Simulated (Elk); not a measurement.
# Mn3ZnC: magneto-optical Kerr spectrum

Wanted: σ_xx, σ_xy and the Kerr angle of Mn3ZnC with spin–orbit coupling.

Main program and level: Elk 11.2.3 (patched build); LDA (Perdew-Wang); all-electron APW+lo, Dirac cores, scalar-relativistic bands with second-variational spin-orbit coupling.

### 1. The starting structure

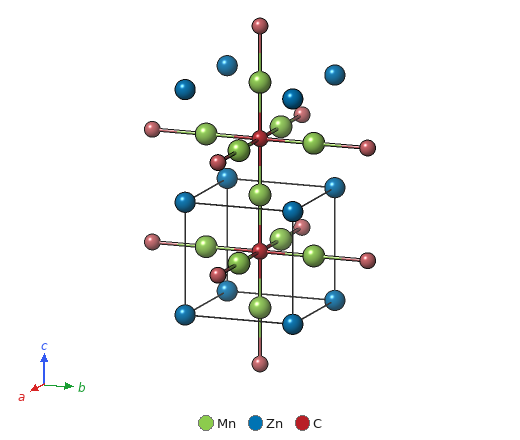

The cell as given, slightly off an axis (manganese green, zinc blue, carbon red). 1×1×2 cells are drawn. Some periodic images of atoms are drawn too.

As a file:

```cif
data_structure
_symmetry_space_group_name_H-M 'P 1'
_symmetry_Int_Tables_number 1
_cell_length_a 3.8755
_cell_length_b 3.8755
_cell_length_c 3.8755
_cell_angle_alpha 90.000
_cell_angle_beta 90.000
_cell_angle_gamma 90.000
_cell_volume 58.21
loop_
_atom_site_label
_atom_site_type_symbol
_atom_site_fract_x
_atom_site_fract_y
_atom_site_fract_z
_atom_site_occupancy
Mn1 Mn 0.00000 0.50000 0.50000 1
Mn2 Mn 0.50000 0.50000 0.00000 1
Mn3 Mn 0.50000 0.00000 0.50000 1
Zn4 Zn 0.00000 0.00000 0.00000 1
C5 C 0.50000 0.50000 0.50000 1
```

The cell comes from a database of computed structures and need not be the stable phase.

### 2. Self-consistent run

In a ferromagnet the Kerr effect comes from exchange splitting and spin–orbit coupling together. The parallel order is imposed here; no other order was tried.

In this input [001] lies along z, the axis of the moments and of the light.

The last three numbers of an atom's line are a seed field in its sphere. It points against the wanted moment and shrinks by the factor reducebf each loop.

Contents of elk.in:

```
tasks
  0
  15
  33
  73

xctype
  3

rgkmax
  7.0

nempty
  14

swidth
  0.003

reducebf
  0.5

epsengy
  1e-05

maxscl
  100

lmaxi
  3

spinpol
  .true.

spinorb
  .true.

cmagz
  .true.

sppath
  './'

avec
  7.32370351585 0.00000000000 0.00000000000
  0.00000000000 7.32370351585 0.00000000000
  0.00000000000 0.00000000000 7.32370351585

atoms
  3
  'Mn.in'
  3
  0.0000000000 0.5000000000 0.5000000000   0.000000 0.000000 -0.105000
  0.5000000000 0.5000000000 0.0000000000   0.000000 0.000000 -0.105000
  0.5000000000 0.0000000000 0.5000000000   0.000000 0.000000 -0.105000
  'Zn.in'
  1
  0.0000000000 0.0000000000 0.0000000000   0.000000 0.000000 0.000000
  'C.in'
  1
  0.5000000000 0.5000000000 0.5000000000   0.000000 0.000000 0.000000

ngridk
  6 6 6

plot3d
  0 0 0
  1 0 0
  0 1 0
  0 0 1
  20 20 20
```

Launch:

```bash
$ OMP_NUM_THREADS=4 elk
```

Numbers of over 12 decimals in the logs are rounded to 6 here.

Log:

```text
Warning(linengy): could not find 1 linearisation energies in s.c. loop 6
Warning(linengy): could not find 1 linearisation energies in s.c. loop 7
Warning(linengy): could not find 1 linearisation energies in s.c. loop 8
Warning(linengy): could not find 1 linearisation energies in s.c. loop 9
Warning(linengy): could not find 1 linearisation energies in s.c. loop 10
Warning(linengy): could not find 1 linearisation energies in s.c. loop 11
Warning(linengy): could not find 1 linearisation energies in s.c. loop 12
Warning(linengy): could not find 1 linearisation energies in s.c. loop 13
Warning(linengy): could not find 1 linearisation energies in s.c. loop 14
Warning(linengy): could not find 1 linearisation energies in s.c. loop 15
Warning(linengy): could not find 1 linearisation energies in s.c. loop 16
Warning(linengy): could not find 1 linearisation energies in s.c. loop 17
Warning(linengy): could not find 1 linearisation energies in s.c. loop 18
Warning(linengy): could not find 1 linearisation energies in s.c. loop 19
Warning(linengy): could not find 1 linearisation energies in s.c. loop 20
Warning(linengy): could not find 1 linearisation energies in s.c. loop 21
Warning(linengy): could not find 1 linearisation energies in s.c. loop 22
Warning(linengy): could not find 1 linearisation energies in s.c. loop 23
Warning(linengy): could not find 1 linearisation energies in s.c. loop 24
Warning(linengy): could not find 1 linearisation energies in s.c. loop 25
Warning(linengy): could not find 1 linearisation energies in s.c. loop 26
Warning(linengy): could not find 1 linearisation energies in s.c. loop 27
Warning(linengy): could not find 1 linearisation energies in s.c. loop 28
Warning(linengy): could not find 1 linearisation energies in s.c. loop 29
Warning(linengy): could not find 1 linearisation energies in s.c. loop 30
Warning(linengy): could not find 1 linearisation energies in s.c. loop 1
Warning(chksvso): spin-orbit splittings by the second variation are low [figures from our tests cut]: local-orbitals by j (lorbdm 7 and 8, zora) mend levels alone

--- INFO.OUT ---
┌─────────────────────────┐
│ Elk code version 11.2.3 │
└─────────────────────────┘

All units are atomic (Hartree, Bohr, etc.)

┌─────────────────────────────────────────────────┐
│ Ground-state run starting from atomic densities │
└─────────────────────────────────────────────────┘

Lattice vectors :
   7.323703516       0.000000000       0.000000000
   0.000000000       7.323703516       0.000000000
   0.000000000       0.000000000       7.323703516

Species : 1 (Mn)
 parameters loaded from : Mn.in
 name : manganese
 nuclear charge    :   -25.00000000
 electronic charge :    25.00000000
 atomic mass :    100145.9370
 muffin-tin radius :    2.063915290
 number of radial points in muffin-tin :    497
 inner part over the whole radius :   0.9932012614E-02
 number on inner part of muffin-tin    :    349
 approximate nuclear radius :   0.7074591925E-04
 number of mesh points to nuclear radius :    167
 atomic positions (lattice), magnetic fields (Cartesian) :
  1 :   0.00000000  0.50000000  0.50000000    0.00000000  0.00000000 -0.10500000
  2 :   0.50000000  0.50000000  0.00000000    0.00000000  0.00000000 -0.10500000
  3 :   0.50000000  0.00000000  0.50000000    0.00000000  0.00000000 -0.10500000

Species : 2 (Zn)
 parameters loaded from : Zn.in
 name : zinc
 nuclear charge    :   -30.00000000
 electronic charge :    30.00000000
 atomic mass :    119233.3130
 muffin-tin radius :    2.400000000
 number of radial points in muffin-tin :    497
 inner part over the whole radius :   0.9843840322E-02
 number on inner part of muffin-tin    :    351
 approximate nuclear radius :   0.7484757725E-04
 number of mesh points to nuclear radius :    169
 atomic positions (lattice), magnetic fields (Cartesian) :
  1 :   0.00000000  0.00000000  0.00000000    0.00000000  0.00000000  0.00000000

Species : 3 (C)
 parameters loaded from : C.in
 name : carbon
 nuclear charge    :   -6.000000000
 electronic charge :    6.000000000
 atomic mass :    21894.16674
 muffin-tin radius :    1.547936468
 number of radial points in muffin-tin :    297
 inner part over the whole radius :   0.9664202237E-02
 number on inner part of muffin-tin    :    202
 approximate nuclear radius :   0.4747601631E-04
 number of mesh points to nuclear radius :     84
 atomic positions (lattice), magnetic fields (Cartesian) :
  1 :   0.50000000  0.50000000  0.50000000    0.00000000  0.00000000  0.00000000

Total number of atoms per unit cell :    5
Total muffin-tin volume :    183.9226092
 ratio of muffin-tin to unit cell volume :   0.4682123403

Spin treatment :
 spin-polarised
 spin-orbit coupling
 global magnetic field (Cartesian) :    0.000000000       0.000000000       0.000000000
 collinear magnetisation in z-direction

Number of Bravais lattice symmetries :   48
Number of crystal symmetries         :    8
Crystal has inversion symmetry
Real symmetric eigensolver will be used

k-point grid :      6     6     6
k-point offset :    0.000000000       0.000000000       0.000000000
k-point set is reduced with full crystal symmetry group
Total number of k-points :       44

Muffin-tin radius times maximum |G+k| :    7.000000000
 using average radius
Maximum |G+k| for APW functions       :    3.451784665
Maximum (1/2)|G+k|²                   :    5.957408686
Maximum |G| for potential and density :    12.00000000
Constant for pseudocharge density :    7
 order of it for each species :   14  14  14
 order of it for pair densities of each species (exact exchange by exxq0 0: 14) :   10  14   4
Radial integration step length :    1

G-vector grid sizes :     28    28    28
Number of G-vectors :    11459

Maximum angular momentum used for
 APW functions            :    8
 outer part of muffin-tin :    6
 inner part of muffin-tin :    3

Number of empty states         :     70
Total number of valence states :    208
Total number of core states    :     44

Third-order local-orbitals added for an l without core states : T
Total number of local-orbitals :     99

Exchange-correlation functional :      3     0     0
 Perdew-Wang/Ceperley-Alder, Phys. Rev. B 45, 13244 (1992)
 gradient requirement :    0
 local density approximation (LDA)

Smearing type :    3
 Fermi-Dirac
Smearing width :   0.3000000000E-02
Effective electronic temperature (K) :    947.3250744

Mixing type :    3
 Broyden mixing, J. Phys. A: Math. Gen. 17, L317 (1984)

Kohn-Sham potential initialised from atomic data

┌──────────────────────────────┐
│ Self-consistent loop started │
└──────────────────────────────┘

┌─────────────────┐
│ Loop number : 1 │
└─────────────────┘

Energies :
 Fermi                       :     0.219457
 sum of occupied eigenvalues :     -3061.9735378329
 electron kinetic            :      5363.4855835592
 core electron kinetic       :      4794.5671521975
 Coulomb                     :     -10441.106215162
 Coulomb potential           :     -8137.2484011625
 nuclear-nuclear             :     -898.21233269319
 electron-nuclear            :     -10977.620022629
 Hartree                     :      1434.7261401600
 Madelung                    :     -6372.4820145811
 xc potential                :     -287.87541739060
 xc effective B-field        :    -0.320942
 external B-field            :      0.000000
 exchange                    :     -214.52552859813
 correlation                 :     -9.401228
 electron entropic           :    -0.43606697924058E-02
 total energy                :     -5301.5517484205
 (external B-field energy excluded from total)

Density of states at Fermi energy :    143.3992695
 (states/Hartree/unit cell)

Estimated indirect band gap :   0.6807122339E-03
 from k-point 44 to k-point 44
Estimated direct band gap   :   0.6807122339E-03
 at k-point 44

Charges :
 core                        :    44.00000000
 valence                     :    67.00000000
 interstitial                :    7.749610221
 muffin-tins (core leakage)
  species : 1 (Mn)
   atom 1                    :    23.10208670     ( -0.3458345306E-05)
   atom 2                    :    23.10138250     ( -0.3458345306E-05)
   atom 3                    :    23.10208670     ( -0.3458345306E-05)
  species : 2 (Zn)
   atom 1                    :    28.45450742     (  0.8941698682E-04)
  species : 3 (C)
   atom 1                    :    5.490326457     (  0.3209050120E-04)
 total in muffin-tins        :    103.2503898
 total calculated charge     :    110.9995282
 total charge                :    111.0000000
 error                       :   0.4718354108E-03

Moments :
 interstitial                :   0.2835188182
 muffin-tins
  species : 1 (Mn)
   atom 1                    :    2.347356701
   atom 2                    :    2.347737978
   atom 3                    :    2.347356701
  species : 2 (Zn)
   atom 1                    :   0.4600297006E-01
  species : 3 (C)
   atom 1                    :  -0.5967344054E-01
 total in muffin-tins        :    7.028780910
 total moment                :    7.312299728

[... earlier loops left out ...]

┌──────────────────┐
│ Loop number : 30 │
└──────────────────┘

Energies :
 Fermi                       :     0.315781
 sum of occupied eigenvalues :     -3055.5451463873
 electron kinetic            :      5373.8992998463
 core electron kinetic       :      4795.2604237772
 Coulomb                     :     -10450.279585427
 Coulomb potential           :     -8132.3324409687
 nuclear-nuclear             :     -898.21233269319
 electron-nuclear            :     -11000.773348085
 Hartree                     :      1448.7060953514
 Madelung                    :     -6384.1133649424
 xc potential                :     -296.87024745472
 xc effective B-field        :    -0.241757
 external B-field            :      0.000000
 exchange                    :     -215.05649807467
 correlation                 :     -9.417726
 electron entropic           :    -0.40008503090526E-02
 total energy                :     -5300.8585105635
 (external B-field energy excluded from total)

Density of states at Fermi energy :    138.5694235
 (states/Hartree/unit cell)

Estimated indirect band gap :   0.4958136382E-03
 from k-point 43 to k-point 43
Estimated direct band gap   :   0.4958136382E-03
 at k-point 43

Charges :
 core                        :    44.00000000
 valence                     :    67.00000000
 interstitial                :    7.824843903
 muffin-tins (core leakage)
  species : 1 (Mn)
   atom 1                    :    23.16494449     ( -0.3458353437E-05)
   atom 2                    :    23.16496669     ( -0.3458353737E-05)
   atom 3                    :    23.16494449     ( -0.3458353437E-05)
  species : 2 (Zn)
   atom 1                    :    29.02720270     (  0.8108359648E-04)
  species : 3 (C)
   atom 1                    :    4.653097728     (  0.3229951429E-04)
 total in muffin-tins        :    103.1751561
 total calculated charge     :    110.9995504
 total charge                :    111.0000000
 error                       :   0.4495857118E-03

Moments :
 interstitial                :   0.2954034476
 muffin-tins
  species : 1 (Mn)
   atom 1                    :    2.028950423
   atom 2                    :    2.029299545
   atom 3                    :    2.028950423
  species : 2 (Zn)
   atom 1                    :  -0.4833306210E-01
  species : 3 (C)
   atom 1                    :  -0.1235882476
 total in muffin-tins        :    5.915279082
 total moment                :    6.210682530

┌──────────────────────────────┐
│ Self-consistent loop stopped │
└──────────────────────────────┘

Wrote STATE.OUT
```

Wall time 6.5 min (4 threads of Arm Neoverse V1, shared host); peak memory 0.38 GiB.

Spin moment in the muffin-tin sphere by atom:

```csv
atom,spin moment in the muffin-tin sphere (μB)
Mn1,2.03
Mn2,2.03
Mn3,2.03
Zn4,-0.05
C5,-0.12
```

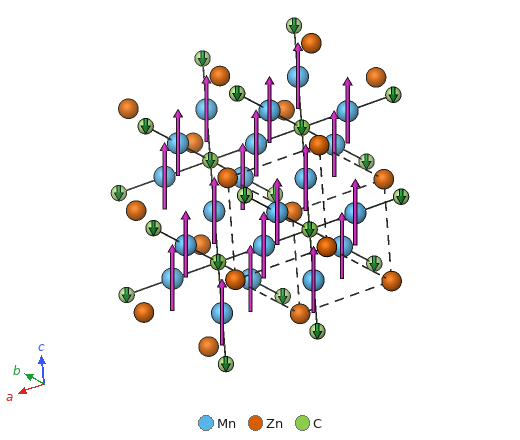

Spin moment in the muffin-tin sphere as arrows, the longest 2.03 μB. Up and down stand for the sign. Arrows give size and sign along the axis of quantisation, drawn up and down the page. Each arrow also spans its atom, so small moments look longer than they are. The two directions have two colours. 2×1×2 cells are drawn. Some periodic images of atoms are drawn too.

Read from the output:

```yaml
density_of_states_at_the_fermi_level: 5.092 states/eV/cell
moment_between_the_spheres: 0.2954 μB
magnetization: 6.211 μB
final_state: ferromagnetic
```

After 30 cycles the largest moment stands at 2.03 μB.

Orbital moment <L> in the sphere by atom:

```csv
atom,x (μB),y (μB),z (μB),size
Mn1,0.0000,0.0000,0.0367,0.0367
Mn2,0.0000,0.0000,0.0134,0.0134
Mn3,0.0000,0.0000,0.0367,0.0367
Zn4,0.0000,0.0000,0.0000,0.0000
C5,0.0000,0.0000,0.0002,0.0002
```

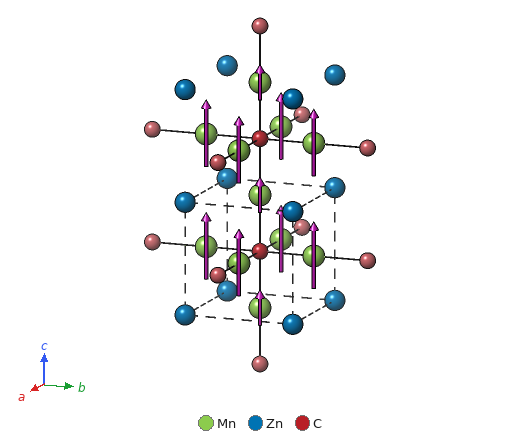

Orbital moment <L> in the sphere as arrows, the longest 0.0367 μB. Each arrow also spans its atom, so small moments look longer than they are. 1×1×2 cells are drawn. Some periodic images of atoms are drawn too.

### 3. States and momentum matrix elements on a finer mesh

Optical spectra need more k points than the density, so the states are solved once on a finer mesh in the saved potential.

Contents of elk.in:

```
tasks
  1
  120

xctype
  3

rgkmax
  7.0

nempty
  14

swidth
  0.003

reducebf
  0.5

epsengy
  1e-05

maxscl
  1

lmaxi
  3

spinpol
  .true.

spinorb
  .true.

cmagz
  .true.

sppath
  './'

avec
  7.32370351585 0.00000000000 0.00000000000
  0.00000000000 7.32370351585 0.00000000000
  0.00000000000 0.00000000000 7.32370351585

atoms
  3
  'Mn.in'
  3
  0.0000000000 0.5000000000 0.5000000000   0.000000 0.000000 -0.000105
  0.5000000000 0.5000000000 0.0000000000   0.000000 0.000000 -0.000105
  0.5000000000 0.0000000000 0.5000000000   0.000000 0.000000 -0.000105
  'Zn.in'
  1
  0.0000000000 0.0000000000 0.0000000000   0.000000 0.000000 0.000000
  'C.in'
  1
  0.5000000000 0.5000000000 0.5000000000   0.000000 0.000000 0.000000

ngridk
  10 10 10
```

Launch:

```bash
$ OMP_NUM_THREADS=4 elk
```

Log:

```text
Warning(chksvso): spin-orbit splittings by the second variation are low [figures from our tests cut]: local-orbitals by j (lorbdm 7 and 8, zora) mend levels alone
Warning(linengy): could not find 1 linearisation energies in s.c. loop 1

--- INFO.OUT ---
┌─────────────────────────┐
│ Elk code version 11.2.3 │
└─────────────────────────┘

All units are atomic (Hartree, Bohr, etc.)

┌──────────────────────────────────────────┐
│ Ground-state run resuming from STATE.OUT │
└──────────────────────────────────────────┘

Lattice vectors :
   7.323703516       0.000000000       0.000000000
   0.000000000       7.323703516       0.000000000
   0.000000000       0.000000000       7.323703516

Species : 1 (Mn)
 muffin-tin radius :    2.063915290
 atomic positions (lattice), magnetic fields (Cartesian) :
  1 :   0.00000000  0.50000000  0.50000000    0.00000000  0.00000000  0.00000000
  2 :   0.50000000  0.50000000  0.00000000    0.00000000  0.00000000  0.00000000
  3 :   0.50000000  0.00000000  0.50000000    0.00000000  0.00000000  0.00000000

Species : 2 (Zn)
 muffin-tin radius :    2.400000000
 atomic positions (lattice), magnetic fields (Cartesian) :
  1 :   0.00000000  0.00000000  0.00000000    0.00000000  0.00000000  0.00000000

Species : 3 (C)
 muffin-tin radius :    1.547936468
 atomic positions (lattice), magnetic fields (Cartesian) :
  1 :   0.50000000  0.50000000  0.50000000    0.00000000  0.00000000  0.00000000

Total number of atoms per unit cell :    5
Total muffin-tin volume :    183.9226092
 ratio of muffin-tin to unit cell volume :   0.4682123403

Spin treatment :
 spin-polarised
 spin-orbit coupling
 global magnetic field (Cartesian) :    0.000000000       0.000000000       0.000000000
 collinear magnetisation in z-direction
[...]
electron-nuclear            :     -11000.773269022
 Hartree                     :      1448.7063444474
 Madelung                    :     -6384.1140562162
 xc potential                :     -296.87184766514
 xc effective B-field        :    -0.241698
 external B-field            :      0.000000
 exchange                    :     -215.05648746598
 correlation                 :     -9.417733
 electron entropic           :    -0.39205537454923E-02
 total energy                :     -5300.8587350845
 (external B-field energy excluded from total)

Density of states at Fermi energy :    134.4510447
 (states/Hartree/unit cell)

Estimated indirect band gap :   0.2381400508E-03
 from k-point 161 to k-point 107
Estimated direct band gap   :   0.7223411551E-03
 at k-point 135

Charges :
 core                        :    44.00000000
 valence                     :    67.00000000
 interstitial                :    7.824772225
 muffin-tins (core leakage)
  species : 1 (Mn)
   atom 1                    :    23.16498846     ( -0.3458354083E-05)
   atom 2                    :    23.16505828     ( -0.3458353920E-05)
   atom 3                    :    23.16498846     ( -0.3458354083E-05)
  species : 2 (Zn)
   atom 1                    :    29.02707819     (  0.8108359599E-04)
  species : 3 (C)
   atom 1                    :    4.653114390     (  0.3229951567E-04)
 total in muffin-tins        :    103.1752278
 total calculated charge     :    110.9995638
 total charge                :    111.0000000
 error                       :   0.4361572430E-03

Moments :
 interstitial                :   0.2946315414
 muffin-tins
  species : 1 (Mn)
   atom 1                    :    2.028545989
   atom 2                    :    2.028953042
   atom 3                    :    2.028545989
  species : 2 (Zn)
   atom 1                    :  -0.4839307987E-01
  species : 3 (C)
   atom 1                    :  -0.1236584237
 total in muffin-tins        :    5.913993516
 total moment                :    6.208625058

┌──────────────────────────────┐
│ Self-consistent loop stopped │
└──────────────────────────────┘
```

Wall time 2.6 min (4 threads); peak memory 1 GiB; 10 min of CPU time.

Numbers from this step:

- magnetization: 6.209 μB
- largest moment: 2.029 μB

(Continued in part 2 of 2.)

[Logs and program files are shortened in this print: banners, set-up blocks, solver, clock and traceback lines can be left out without a mark of their own.]

[Logs are printed without paths, hosts, clocks, repeated set-up lines and the standing remarks that a program may print on its own settings, such as how far it seeks lower states.]

[Hosts, paths, dates, database ids (printed as entryN), source tags and the programs' standing remarks are cut or masked in the printed files.]

[Where a cell is said to come from a database of computed structures, the database is the Materials Project.]
